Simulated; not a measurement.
# W_Na (site 2) in Na4WO5 (P-1), charge +2

Aim: the structure, spin and electronic states of W_Na (site 2) in Na4WO5 (P-1) with charge +2. The model is a cell of 60 host atoms with 1 Na taken out and 1 W put in.

Program: an electronic-structure code. Level of theory: plane-wave PAW DFT, PBEsol; relaxation and single points of a defect supercell at fixed charge in a uniform background. Results are calculated unless marked as measured.

### Step 1. Starting point

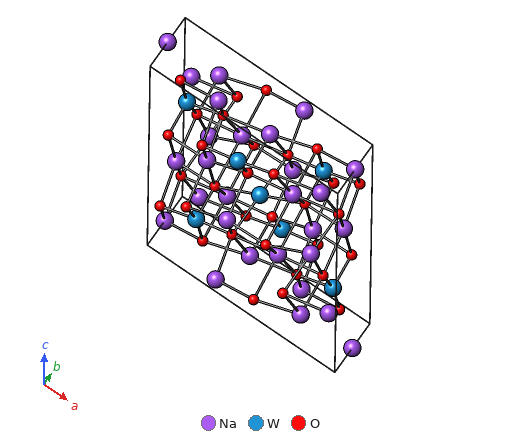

The cell as given, slightly off an axis (sodium purple, tungsten blue, oxygen red). Bonds to atoms that aren't drawn are left out. Some periodic images of atoms are drawn too.

The cell holds 60 atoms: 23 Na, 7 W and 30 O. Its edges and angles: a = 11.524 Å, b = 8.818 Å, c = 8.442 Å, α = 85.1°, β = 114.8°, γ = 112.2°. It derives from Na4WO5 (space group P-1). Nearest the centre at fractional (0.667, 0.833, 0.500): W18 at 0.00 Å, O39 at 2.28 Å, O41 at 2.28 Å, O44 at 2.30 Å, O48 at 2.30 Å, O59 at 2.75 Å, O57 at 2.75 Å, W27 at 3.17 Å. The cell carries charge +2.

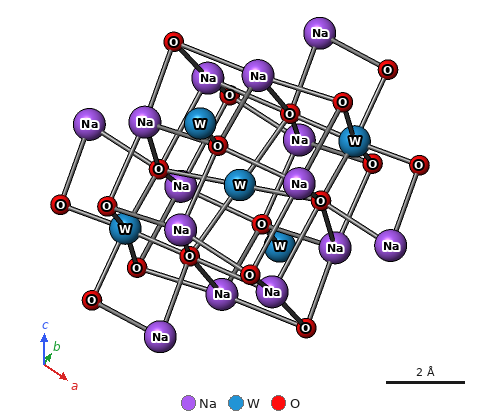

The atoms within 5 Å of the centre.

The host's dielectric constants go in as inputs: principal values (3.17, 3.51, 3.52) for the electrons alone, principal values (9.65, 12.82, 16.82) with the ions, computed on the host (DFPT, PBEsol).

The cell's shortest repeat is 8.4 Å.

The total moment is held at 1 μB.

### Step 2. Relaxation, PBEsol

Each atom starts 0.08 Å or so off its site in a random direction: a symmetric start keeps its symmetry, and would miss off-centre moves and Jahn–Teller distortions. Forces are taken at one point at (¼, ¼, ¼). The cell holds 2 electrons fewer than the neutral one, with a uniform background that keeps it neutral on the whole. The electron count is odd, so at least one spin is unpaired; this run locks the moment at 1 μB.

qp2_M1.relax/input.yaml reads:

```yaml
crystal:
  lattice:
    - [10.10698909, 5.53552444, -0.0050396]
    - [-6.84288947, 5.56103387, 0.00843592]
    - [-2.77920278, -2.29704297, 7.63366884]
  atoms:
    - { symbol: Na, position: [0.06117553, 0.42706044, 0.90388934] }
    - { symbol: Na, position: [0.39450886, 0.09372711, 0.90388934] }
    - { symbol: Na, position: [0.72784219, 0.76039378, 0.90388934] }
    - { symbol: Na, position: [0.12336185, 0.36743773, 0.29147889] }
    - { symbol: Na, position: [0.45669518, 0.03410439, 0.29147889] }
    - { symbol: Na, position: [0.79002851, 0.70077106, 0.29147889] }
    - { symbol: Na, position: [0.23333825, 0.76884103, 0.39738849] }
    - { symbol: Na, position: [0.56667159, 0.4355077, 0.39738849] }
    - { symbol: Na, position: [0.90000492, 0.10217436, 0.39738849] }
    - { symbol: Na, position: [0.09999508, 0.89782564, 0.60261151] }
    - { symbol: Na, position: [0.43332841, 0.5644923, 0.60261151] }
    - { symbol: Na, position: [0.76666175, 0.23115897, 0.60261151] }
    - { symbol: Na, position: [0.27215781, 0.23960622, 0.09611066] }
    - { symbol: Na, position: [0.60549114, 0.90627289, 0.09611066] }
    - { symbol: Na, position: [0.93882447, 0.57293956, 0.09611066] }
    - { symbol: Na, position: [0.0, 0.5, 0.5] }
    - { symbol: Na, position: [0.33333333, 0.16666667, 0.5] }
    - { symbol: W, position: [0.66666667, 0.83333333, 0.5] }
    - { symbol: Na, position: [0.16666667, 0.83333333, 0.0] }
    - { symbol: Na, position: [0.5, 0.5, 0.0] }
    - { symbol: Na, position: [0.83333333, 0.16666667, 0.0] }
    - { symbol: Na, position: [0.20997149, 0.29922894, 0.70852111] }
    - { symbol: Na, position: [0.54330482, 0.96589561, 0.70852111] }
    - { symbol: Na, position: [0.87663815, 0.63256227, 0.70852111] }
    - { symbol: W, position: [0.29836697, 0.69904798, 0.79377232] }
    - { symbol: W, position: [0.63170031, 0.36571465, 0.79377232] }
    - { symbol: W, position: [0.96503364, 0.03238132, 0.79377232] }
    - { symbol: W, position: [0.03496636, 0.96761868, 0.20622768] }
    - { symbol: W, position: [0.36829969, 0.63428535, 0.20622768] }
    - { symbol: W, position: [0.70163303, 0.30095202, 0.20622768] }
    - { symbol: O, position: [0.15097853, 0.06261567, 0.84390872] }
    - { symbol: O, position: [0.48431187, 0.72928234, 0.84390872] }
    - { symbol: O, position: [0.8176452, 0.395949, 0.84390872] }
    - { symbol: O, position: [0.1823548, 0.604051, 0.15609128] }
    - { symbol: O, position: [0.51568813, 0.27071766, 0.15609128] }
    - { symbol: O, position: [0.84902147, 0.93738433, 0.15609128] }
    - { symbol: O, position: [0.22932098, 0.55041906, 0.60064915] }
    - { symbol: O, position: [0.56265432, 0.21708573, 0.60064915] }
    - { symbol: O, position: [0.89598765, 0.8837524, 0.60064915] }
    - { symbol: O, position: [0.10401235, 0.1162476, 0.39935085] }
    - { symbol: O, position: [0.43734568, 0.78291427, 0.39935085] }
    - { symbol: O, position: [0.77067902, 0.44958094, 0.39935085] }
    - { symbol: O, position: [0.21874488, 0.00192305, 0.24140673] }
    - { symbol: O, position: [0.55207822, 0.66858971, 0.24140673] }
    - { symbol: O, position: [0.88541155, 0.33525638, 0.24140673] }
    - { symbol: O, position: [0.11458845, 0.66474362, 0.75859327] }
    - { symbol: O, position: [0.44792178, 0.33141029, 0.75859327] }
    - { symbol: O, position: [0.78125512, 0.99807695, 0.75859327] }
    - { symbol: O, position: [0.29556097, 0.51377547, 0.96381275] }
    - { symbol: O, position: [0.6288943, 0.18044214, 0.96381275] }
    - { symbol: O, position: [0.96222764, 0.8471088, 0.96381275] }
    - { symbol: O, position: [0.03777236, 0.1528912, 0.03618725] }
    - { symbol: O, position: [0.3711057, 0.81955786, 0.03618725] }
    - { symbol: O, position: [0.70443903, 0.48622453, 0.03618725] }
    - { symbol: O, position: [0.01654974, 0.77338135, 0.31487768] }
    - { symbol: O, position: [0.34988308, 0.44004801, 0.31487768] }
    - { symbol: O, position: [0.68321641, 0.10671468, 0.31487768] }
    - { symbol: O, position: [0.31678359, 0.89328532, 0.68512232] }
    - { symbol: O, position: [0.65011692, 0.55995199, 0.68512232] }
    - { symbol: O, position: [0.98345026, 0.22661865, 0.68512232] }
  host:
    repeats: [1, 1, 1]
    atoms:
      - { symbol: Na, position: [0.06117553, 0.42706044, 0.90388934] }
      - { symbol: Na, position: [0.39450886, 0.09372711, 0.90388934] }
      # ... 58 more atoms of the perfect host
total_charge: 2
basis:
  ecutwfc: 420
  xc_grid: 2
hamiltonian:
  xc: pbesol
kpoints:
  mp_grid: { grid: [1, 1, 1], shift: [0.25, 0.25, 0.25] }
magnetization:
  spin_polarized: true
  initial_magnetization: 1
  spin_locking: { lock_magnetization: hard }
scf:
  occupations: { method: fixed }
  max_iter: 100
output:
  forces: true
  charged_corrections:
    epsilon: [[3.42, 0.15, 0.03], [0.15, 3.28, -0.06], [0.03, -0.06, 3.5]]
    static_epsilon: [[11.4, -1.91, 0.15], [-1.91, 12.44, -2.2], [0.15, -2.2, 15.45]]
    defect_position: [0.666667, 0.833333, 0.5]
relax:
  f_tol: 0.02
  max_steps: 80
  random_displacement: { amplitude: 0.08, seed: 371 }
checkpoint:
  write: "../qp2_M1.relax.run"
  compress: false
  write_wavefunctions: true
  write_every: 100000
```

Command:

```bash
> dft run input.yaml --threads 4 --pin off --max-ram 6594MiB --backend cpu --events-out ev --progress --plain --runs-dir out
```

Numbers of over 12 decimals in the logs are rounded to 6 here.

What it wrote:

```text
[... repeated set-up lines and file paths are left out, and long positions are rounded to six places ...]
Engine: dft, x86_64-unknown-linux-gnu
Pseudopotentials: kind: paw
Pseudopotential: Na, paw, valence charge 9, recommended cutoff 420 eV (normal), Na.paw
Pseudopotential: W, paw, valence charge 14, recommended cutoff 420 eV (normal), W.paw
Pseudopotential: O, paw, valence charge 6, recommended cutoff 420 eV (normal), O.paw
Functional definition: PBEsol
  exchange = pbesol_x
  correlation = pbesol_c
Crystal: 60 atoms, lattice volume = 718.117 Å³
Basis set: ecut = 420 eV, 14055 PW (Γ), exchange–correlation on 160×120×120 points (8 copies of the dense FFT grid, shifted against one another)
Bands: 302, of which v1, the nominal top of the filled ones, is band 242 counted from 1 (241 counted from 0)
Symmetry: 1 space group operations
k-points: 1
Non-local potential: Na, projectors of the file, l = 0: 3, l = 1: 2, l = 2: 1
Non-local potential: W, projectors of the file, l = 0: 3, l = 1: 2, l = 2: 2, l = 3: 1
Non-local potential: O, projectors of the file, l = 0: 2, l = 1: 2, l = 2: 1
PAW form: soft (Blöchl's): semilocal exchange-correlation on the pseudo side does not see the compensation charge
PAW frozen core: Na, regenerated for the run's functional, and the local potential with it (the file was generated under x = pbe(κ = 0.804, μ = 0.219515), c = pbe(β = 0.066725))
PAW frozen core: W, regenerated for the run's functional, and the local potential with it (the file was generated under x = pbe(κ = 0.804, μ = 0.219515), c = pbe(β = 0.066725))
PAW frozen core: O, regenerated for the run's functional, and the local potential with it (the file was generated under x = pbe(κ = 0.804, μ = 0.219515), c = pbe(β = 0.066725))
PAW one-centre angular grid: Na, 110 points (default); XC on 64 Gauss nodes
PAW one-centre angular grid: W, 590 points (default); XC on 64 Gauss nodes
PAW one-centre angular grid: O, 110 points (default); XC on 64 Gauss nodes
Initial density: superposition of atomic densities (chi_scale 0.1, normalization cell, long waves kept (reshape's long-wave potential 0.44 eV rms))
Starting moments: Σ|m| = 1 μB on 60 of 60 sites
Initial wavefunctions: pseudopotential atomic-orbital guess
Functional: x = pbesol(κ = 0.804, μ = 0.123457), c = pbesol(β = 0.046)
SCF iter   1: F=—  HF=-122667.814718 eV  |F-HF|=—  |Δ(HF+E_count)|=         —  Δρ=5.79e-2 (↑5.54e-2 ↓5.79e-2)  dr2=1.55e2  dr2_m=2.27e-1  M=1.000 μB ∫|m|=1.058 μB  β_m=0.30  ethr=3.10e-3  ⟨swp⟩=4.0  Hψ=1600  notcnv=0  defer=114
preconditioner: auto → Resta (q_TF=auto, 2.554 Å⁻¹)  ε∞=3.9  [insulator: Δε(μ)=0.200 eV  Ē_g=12.609 eV  n_scr=206 (ndim 8)  ℏωp=21.6 eV  f_vac=0.000  ε∞_Penn≈3.9]
spin=Collinear: Resta preconditioning applied to the charge; magnetization (m = ρ↑ − ρ↓) channel mixes plain (no charge-response kernel on spin).
SCF iter   2: F=—  HF=-122635.271574 eV  |F-HF|=—  |Δ(HF+E_count)|=    3.25e1  Δρ=3.61e-2 (↑3.47e-2 ↓3.61e-2)  dr2=5.54e1  dr2_m=1.36e-1  M=1.000 μB ∫|m|=1.066 μB  β_m=0.50  ethr=3.10e-3  ⟨swp⟩=3.0  Hψ=1044  notcnv=0  defer=117
SCF iter   3: F=—  HF=-122618.873093 eV  |F-HF|=—  |Δ(HF+E_count)|=    1.64e1  Δρ=1.69e-2 (↑1.69e-2 ↓1.67e-2)  dr2=6.02e0  dr2_m=3.55e-2  M=1.000 μB ∫|m|=1.078 μB  β_m=0.58  ethr=3.10e-3  ⟨swp⟩=3.0  Hψ=1101  notcnv=0  defer=117
SCF iter   4: F=—  HF=-122618.193785 eV  |F-HF|=—  |Δ(HF+E_count)|=   6.79e-1  Δρ=1.06e-2 (↑1.06e-2 ↓1.00e-2)  dr2=2.49e0  dr2_m=2.27e-2  M=1.000 μB ∫|m|=1.182 μB  β_m=0.56  ethr=1.25e-3  ⟨swp⟩=2.5  Hψ=1129  notcnv=0  defer=116
SCF iter   5: F=—  HF=-122617.675787 eV  |F-HF|=—  |Δ(HF+E_count)|=   5.18e-1  Δρ=6.29e-3 (↑6.29e-3 ↓6.08e-3)  dr2=6.21e-1  dr2_m=4.83e-2  M=1.000 μB ∫|m|=1.490 μB  β_m=0.72  ethr=5.15e-4  ⟨swp⟩=2.0  Hψ=936  notcnv=0  defer=117
SCF iter   6: F=—  HF=-122617.848254 eV  |F-HF|=—  |Δ(HF+E_count)|=   1.72e-1  Δρ=8.07e-3 (↑8.07e-3 ↓6.33e-3)  dr2=6.88e-1  dr2_m=1.19e-1  M=1.000 μB ∫|m|=1.977 μB  β_m=0.65  ethr=1.28e-4  ⟨swp⟩=3.0  Hψ=1132  notcnv=0  defer=117
SCF iter   7: F=—  HF=-122617.854083 eV  |F-HF|=—  |Δ(HF+E_count)|=   5.83e-3  Δρ=4.41e-3 (↑4.41e-3 ↓3.03e-3)  dr2=1.16e-1  dr2_m=5.49e-2  M=1.000 μB ∫|m|=2.053 μB  β_m=0.83  ethr=1.28e-4  ⟨swp⟩=3.0  Hψ=893  notcnv=0  defer=116
SCF iter   8: F=—  HF=-122617.917768 eV  |F-HF|=—  |Δ(HF+E_count)|=   6.37e-2  Δρ=1.93e-3 (↑1.64e-3 ↓1.93e-3)  dr2=8.88e-2  dr2_m=4.25e-3  M=1.000 μB ∫|m|=2.111 μB  β_m=0.71  ethr=2.40e-5  ⟨swp⟩=4.0  Hψ=989  notcnv=0  defer=117
SCF iter   9: F=—  HF=-122617.906271 eV  |F-HF|=—  |Δ(HF+E_count)|=   1.15e-2  Δρ=8.10e-4 (↑6.67e-4 ↓8.10e-4)  dr2=6.18e-3  dr2_m=1.95e-3  M=1.000 μB ∫|m|=2.094 μB  β_m=0.78  ethr=1.84e-5  ⟨swp⟩=3.0  Hψ=1132  notcnv=0  defer=117
SCF iter  10: F=—  HF=-122617.908808 eV  |F-HF|=—  |Δ(HF+E_count)|=   2.54e-3  Δρ=6.39e-4 (↑5.75e-4 ↓6.39e-4)  dr2=5.59e-3  dr2_m=9.38e-4  M=1.000 μB ∫|m|=2.090 μB  β_m=0.76  ethr=1.28e-6  ⟨swp⟩=3.0  Hψ=977  notcnv=0  defer=117
SCF iter  11: F=—  HF=-122617.909456 eV  |F-HF|=—  |Δ(HF+E_count)|=   6.47e-4  Δρ=4.73e-4 (↑3.88e-4 ↓4.73e-4)  dr2=1.44e-3  dr2_m=7.84e-4  M=1.000 μB ∫|m|=2.090 μB  β_m=0.83  ethr=1.16e-6  ⟨swp⟩=2.0  Hψ=974  notcnv=0  defer=117
[...]
relax step   9: F+E_penalty+E_count = -122623.55170299 eV  Δ(F+E_penalty+E_count) = -4.130e-3 eV  max|allowed force component| = 1.622e-1 eV/Å  Δτ_max = 0.0197 Å  (9 SCF iters, dr2 threshold 8.10e-6 eV, accepted)
relax step  10: F+E_penalty+E_count = -122623.55568437 eV  Δ(F+E_penalty+E_count) = -3.981e-3 eV  max|allowed force component| = 7.739e-2 eV/Å  Δτ_max = 0.0371 Å  (12 SCF iters, dr2 threshold 7.83e-6 eV, accepted)
relax step  11: F+E_penalty+E_count = -122623.54300630 eV  Δ(F+E_penalty+E_count) = +1.268e-2 eV  max|allowed force component| = 2.613e-1 eV/Å  Δτ_max = 0.0524 Å  (14 SCF iters, dr2 threshold 1.36e-6 eV, rejected (line search))
relax step  12: F+E_penalty+E_count = -122623.55912450 eV  Δ(F+E_penalty+E_count) = -3.440e-3 eV  max|allowed force component| = 3.496e-2 eV/Å  Δτ_max = 0.0256 Å  (15 SCF iters, accepted)
[...]
relax step  13: F+E_penalty+E_count = -122623.55938762 eV  Δ(F+E_penalty+E_count) = -2.631e-4 eV  max|allowed force component| = 1.397e-2 eV/Å  Δτ_max = 0.0041 Å  (12 SCF iters, accepted)
NSCF: frozen V_eff on 1 k-points
the band table was solved once a step of the walk had ended and its energy, with any forces and stress, was formed, with the checks that follow a solve (2371 applications of the Hamiltonian). They found nothing against the state; [...]
SCF converged after 12 iterations
Stability checked in part: among states of this total moment the steps that led to this state did not find it unstable. No probe was made; neither looks for a lower state of another moment (fixed_total_moment; see scf.lower_state_search)
Magnetization: 1.0000 μB (242.0000 up, 241.0000 down)
Absolute magnetization: 1.5117 μB (∫|ρ↑−ρ↓|, with the PAW one-centre terms)
Spin contamination: 0.1815 ħ² per cell (⟨S²⟩ above its minimum at these occupations)
Per-site moments (μB) at R_I (Å): [(-0.00029269, 0.954610), (3.20966917062899e-5, 0.939405), (0.000474188, 0.930966), [... 57 left out ...]
Free energy (F): -122623.559388 eV
Harris-Foulkes:  -122623.559388 eV  (|F-HF|=6.27e-9)
Internal energy: -122623.559388 eV  (E = F + TS)
E sigma→0 (E₀):  -122623.559388 eV
Fermi energy:    9.472999 (↑ 9.296511, ↓ 9.472999) eV
--- Per-component energies (eV) ---
  E_band       = -6053.495473
  E_kinetic    = 11156.864150
  E_local      = -43930.125647  (includes V_loc(G=0)·N_el)
  E_nonlocal   = 4120.972935
  E_hartree    = 15521.905979
  E_xc         = -4919.421994
  E_vxc        = -5609.145066  (∫ρ·V_xc dr)
  E_paw        = -69437.687562  (= ΣΔE_a)
  E_vpaw       = -2835.945993  (= ΣTr[D̂ρ^β])
  E_aug_tail   = 0.072563  (compensation charges beyond the density's cutoff)
  E_ewald      = -35140.008953
  E_core_change = 3.869139  (= ΣΔE_core)
  E_smearing   = -0.000000  (= −TS)
  E_closure    = 0.000000  (closes the sum)
  E_deformation_potential = 32.577139  (in the stress; not in F)
  Σ components = -122623.559388   (vs F -122623.559388, Δ=0.00e0)
--- Forces (eV/Å), atoms counted from 1 ---
  atom   1  Na    -0.00036628     0.00105642     0.00028481
  atom   2  Na     0.00130583    -0.00090033     0.00058473
  [... 3 atoms left out ...]
  atom   6  Na    -0.00020913     0.00112325     0.00030143
  [... 11 atoms left out ...]
  atom  18  W     -0.00432760     0.00063208     0.00962857
  [... 8 atoms left out ...]
  atom  27  W     -0.00947325     0.00162497    -0.01396453
  [... 1 atom left out ...]
  atom  29  W      0.00729027    -0.00217041    -0.01156127
  [... 9 atoms left out ...]
  atom  39  O      0.00610365    -0.00527073    -0.00562409
  [... 1 atom left out ...]
  atom  41  O     -0.00332361     0.00903646     0.00668211
  [... 2 atoms left out ...]
  atom  44  O      0.00061938    -0.00045999    -0.00110335
  [... 3 atoms left out ...]
  atom  48  O     -0.00449255     0.00513195     0.00899320
  [... 8 atoms left out ...]
  atom  57  O      0.00124688    -0.00302149     0.00146484
  [... 1 atom left out ...]
  atom  59  O     -0.00360589     0.00841146    -0.00688656
  [... 1 atom left out ...]
  max |Σ_I F_I| component: 3.55e-5 eV/Å
--- Charged-cell corrections in eV (Makov–Payne, q = +2.000 e, ε = [[11.400, -1.910, 0.150], [-1.910, 12.440, -2.200], [0.150, -2.200, 15.450]]) ---
  F (periodic)     = -122623.559388  (uncorrected; the corrections below are reported, never added to it)
  E_corr1          = +0.690938  (monopole, q²α_M/2ε̄L, of the cell on which ε is isotropic)
  F Makov-Payne    = -122622.868450  (F + E_corr1; no measured alignment; for a localised charge, not one spread in a band: unchecked)
  no potential alignment in this run, which stands beside a crystal: run the host's input off dft write-host-input, and read the two finished runs by dft place-levels (neither reads a slab, a wire or a sheet, whose cell leaves a vacuum)
--- Band table (eV) ---
  k-point 0 ↑: bands = ["-67.5758", "-67.5185", "-67.5137", "-67.4833", [... 294 left out ...] "16.6328", "16.7042", "16.7456", "16.8344"]
  k-point 0 ↓: bands = ["-67.5782", "-67.5207", "-67.5173", "-67.4744", [... 294 left out ...] "16.6407", "16.7126", "16.7589", "16.8430"]
--- Relaxed structure (13 steps of the walk, 11 accepted, 0 SCFs on fresh bases) ---
  F+E_penalty+E_count = -122623.55938762 eV   max|allowed force component| = 1.397e-2 eV/Å
  atoms:
    - { symbol: Na, position: [0.058926, 0.420344, 0.902844] }
    - { symbol: Na, position: [0.398433, 0.100336, 0.898448] }
    [... 3 atoms left out ...]
    - { symbol: Na, position: [0.794206, 0.705820, 0.299758] }
    [... 11 atoms left out ...]
    - { symbol: W, position: [0.661725, 0.778311, 0.535140] }
    [... 8 atoms left out ...]
    - { symbol: W, position: [0.977253, 0.029792, 0.802521] }
    [... 1 atom left out ...]
    - { symbol: W, position: [0.360259, 0.629766, 0.206451] }
    [... 9 atoms left out ...]
    - { symbol: O, position: [0.874883, 0.861277, 0.605705] }
    [... 1 atom left out ...]
    - { symbol: O, position: [0.463433, 0.778541, 0.428999] }
    [... 2 atoms left out ...]
    - { symbol: O, position: [0.580188, 0.697488, 0.288624] }
    [... 3 atoms left out ...]
    - { symbol: O, position: [0.747570, 0.966138, 0.704979] }
    [... 8 atoms left out ...]
    - { symbol: O, position: [0.683932, 0.115017, 0.304392] }
    [... 1 atom left out ...]
    - { symbol: O, position: [0.656287, 0.582670, 0.661434] }
    [... 1 atom left out ...]
```

Wall time 2.5 min (4 threads of AMD EPYC 9R45, shared host); peak memory 2.6 GiB; 9.8 min of CPU time.

Step by step:

| step | energy less that of the first step (eV) | largest force component (eV/Å) |
| --- | --- | --- |
| 1 | 0.0000 | 4.8453 |
| 2 | -3.6290 | 1.8537 |
| 3 | -4.7555 | 0.7568 |
| 4 | -5.1613 | 1.2580 |
| 5 | -5.4156 | 0.7847 |
| 6 | -5.5157 | 0.3598 |
| 7 | -5.4360 | 0.6391 |
| 8 | -5.5810 | 0.1963 |
| 9 | -5.5851 | 0.1622 |
| 10 | -5.5891 | 0.0774 |
| 11 | -5.5764 | 0.2613 |
| 12 | -5.5925 | 0.0350 |
| 13 | -5.5928 | 0.0140 |

Relaxation steps 7, 11 were tried and not accepted.

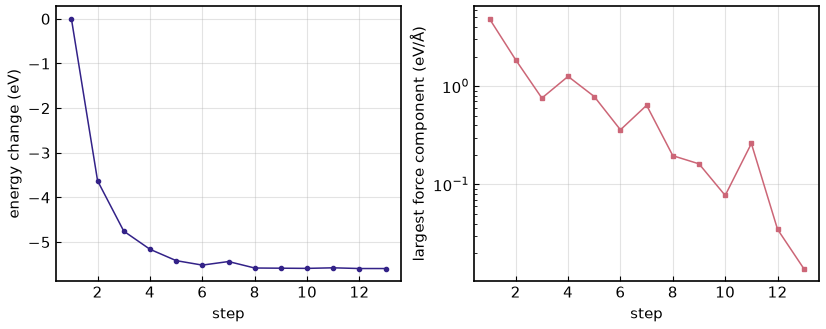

Energy and largest force along the relaxation.

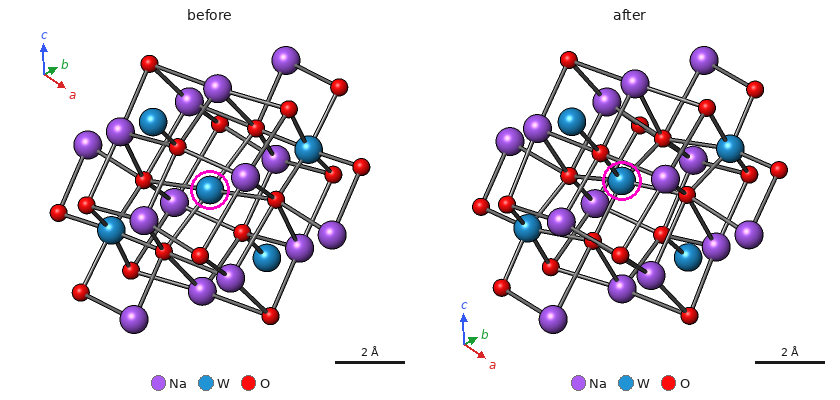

Before and after: the atoms that start within 5 Å of the centre. W18, which moves most, is ringed if it is among them.

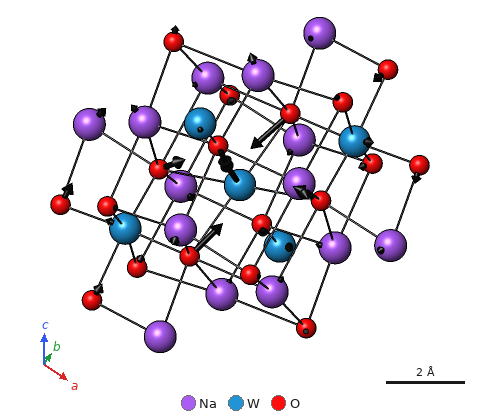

Displacements in the relaxation from the typed sites near the centre, exaggerated, the mean shift taken out; the longest in the cell stands for 0.53 Å.

The atoms that moved most (Å, from the sites as typed, ahead of the random displacement, the mean shift of all atoms taken out):

| atom | dx | dy | dz | length |
| --- | --- | --- | --- | --- |
| W18 | 0.218 | -0.413 | 0.261 | 0.535 |
| O48 | 0.016 | -0.240 | -0.416 | 0.480 |
| O44 | -0.056 | 0.209 | 0.354 | 0.415 |
| O41 | 0.200 | 0.053 | 0.219 | 0.302 |
| O59 | -0.039 | 0.216 | -0.187 | 0.289 |
| O39 | -0.085 | -0.252 | 0.032 | 0.268 |
| O34 | -0.089 | 0.074 | 0.155 | 0.194 |
| Na17 | -0.079 | 0.135 | -0.103 | 0.187 |

The largest force component ends at 0.0140 eV/Å, within the tolerance of 0.02 eV/Å. The energy fell by 5.59 eV, counted from the randomly displaced start.

Neighbours of W18 at the end:

| atom | distance (Å) |
| --- | --- |
| O48 | 1.937 |
| O59 | 1.944 |
| O44 | 1.956 |
| O41 | 2.076 |
| O39 | 2.100 |
| Na11 | 2.937 |
| Na3 | 3.004 |
| Na8 | 3.072 |

(Continued in part 2 of 2.)

[Logs are printed without paths, hosts, clocks, repeated set-up lines and the standing remarks that a program may print on its own settings, such as how far it seeks lower states.]

[Hosts, paths, dates, database ids (printed as entryN), source tags and the programs' standing remarks are cut or masked in the printed files.]

[A defect's name tells the site on which it was built; relaxed atoms can leave that site.]

[For some hosts the program warned that the k-mesh of the response run may be too coarse for force constants and the static dielectric constant; such warnings are not shown here.]
